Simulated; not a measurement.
The input:

```
crystal:
  lattice:
    - [0.0, 4.1562343169, 4.1562343169]
    - [4.1562343169, 0.0, 4.1562343169]
    - [4.1562343169, 4.1562343169, 0.0]
  atoms:
    - { symbol: Al, position: [0.0, 0.0, 0.0] }
    - { symbol: H, position: [0.75, 0.75, 0.75] }
    - { symbol: Cl, position: [0.3759167721, 0.8722496838, 0.3759167721] }
    - { symbol: Cl, position: [0.3759167721, 0.3759167721, 0.8722496838] }
    - { symbol: Cl, position: [0.3759167721, 0.3759167721, 0.3759167721] }
    - { symbol: Cl, position: [0.8722496838, 0.3759167721, 0.3759167721] }
basis:
  ecutwfc: 420
kpoints:
  mp_grid: { grid: [8, 8, 8] }
  band_path:
    path:
      - [[0.0, 0.0, 0.0], [-0.5, -0.5, 0.0], [-0.375, -0.375, 0.25]]
      - [[-0.375, 0.0, 0.375], [0.0, 0.0, 0.0], [0.0, 0.0, 0.5], [-0.5, -0.25, 0.25], [-0.5, -0.5, 0.0]]
    npoints: 14
hamiltonian:
  xc: pbe
scf:
  occupations: { method: gaussian, width: 0.1 }
  n_extra_bands: 15
output:
  forces: true
  stress: true
  eigenvalues: true
  populations: true
  dos: { projected: true, de: 0.02, nscf_kmesh: { grid: [10, 10, 10] } }
  bader: true
  write_density: true
  write_potential: true
  elf: true
  volumetric_format: npy
```

Command:
```bash
dft run input.yaml --threads 1 --pin off --max-ram 2560MiB --backend cpu --events-out ev --progress --plain --runs-dir out
```

What Bader charges does it give?

The Bader charges are Al +0.87 e, H 0.00 e and Cl −0.22 e. Summed over the cell, Al gives up most (0.9 e) and Cl takes most (0.9 e).

The structure is an invented one, so it need not be a known or stable phase.

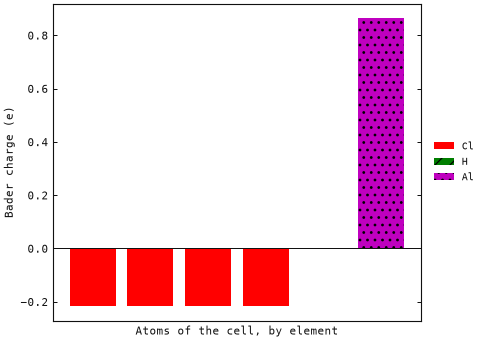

Bader charges of the atoms (positive: electrons lost).

Run time: the PBE single point behind this (6 atoms in its input) took 59 s of wall time on one thread of Intel Xeon at 2.7 GHz, with a peak memory of 0.51 GiB. The host was shared, and the program was a development build.
